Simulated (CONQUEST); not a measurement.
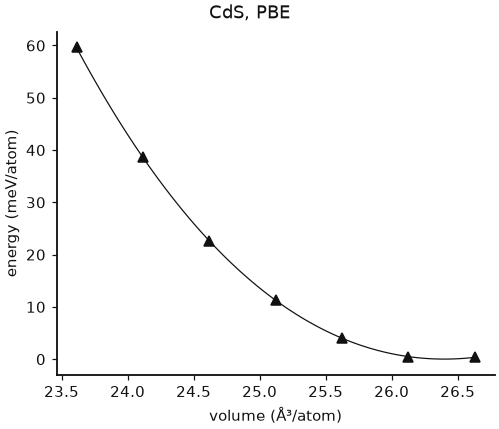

The picture above shows the energy against volume for CdS, space group P6_3mc (No. 186).

The given structure:
```cif
data_structure
_symmetry_space_group_name_H-M 'P 1'
_symmetry_Int_Tables_number 1
_cell_length_a 4.1500
_cell_length_b 6.7370
_cell_length_c 7.1880
_cell_angle_alpha 90.000
_cell_angle_beta 90.000
_cell_angle_gamma 90.000
_cell_volume 200.97
loop_
_atom_site_label
_atom_site_type_symbol
_atom_site_fract_x
_atom_site_fract_y
_atom_site_fract_z
_atom_site_occupancy
Cd1 Cd 0.00000 0.50000 0.33333 1
Cd2 Cd 0.50000 0.50000 0.83333 1
Cd3 Cd 0.00000 0.00000 0.66667 1
Cd4 Cd 0.50000 0.00000 0.16667 1
S1 S 0.00000 0.87500 0.33333 1
S2 S 0.50000 0.87500 0.83333 1
S3 S 0.00000 0.37500 0.66667 1
S4 S 0.50000 0.37500 0.16667 1
```

How it was computed, with CONQUEST 1.3: DFT in numerical atomic orbitals with pseudopotentials, no spin polarisation; energies at scaled volumes of the given cell, shape and fractions fixed, counted from the fit's minimum, third-order Birch-Murnaghan fit. Level: PBE.

```json
{"setting": "k mesh", "value": "7×4×4"}
{"setting": "occupations", "value": "Fermi–Dirac"}
{"setting": "smearing width", "value": "0.05 eV"}
{"setting": "potentials", "value": "PseudoDojo NC PBE"}
{"setting": "program settings", "value": "basis DZP, grid points 40,64,72"}
```

This calculation gives: equilibrium volume 26.40 Å³/atom and bulk modulus 53.5 GPa.

Now S is replaced by Te on all its sites, which gives CdTe in the same structure. The second calculation uses k mesh 6×4×4. What happens?

The equilibrium volume rises from 26.40 to 36.81 Å³/atom (+39 %) and the bulk modulus falls from 53.5 to 35.0 GPa (−35 %).

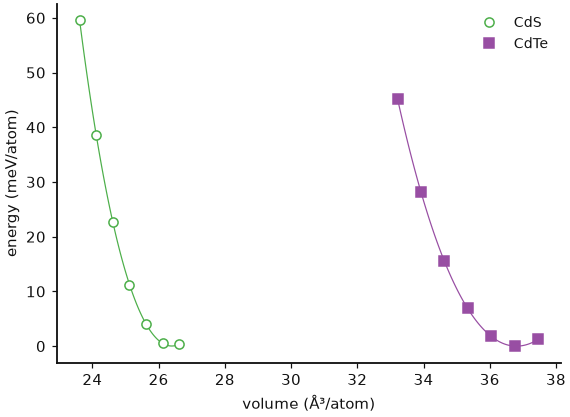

The two results together.

For both, limits of the calculation: shape and atomic fractions are frozen while scaling, which makes layered, chain and framework solids too stiff.

V0 and the bulk modulus come from third-order Birch–Murnaghan fits.

Time and hardware: of two timed runs behind this (PBE equation of state), the shorter took 5.5 min of wall time and the longer 6.3 min, on one thread of Intel Xeon 6975P-C (Granite Rapids) or Intel Xeon Platinum 8375C (Ice Lake). The hosts were shared with other jobs, which can slow a run.
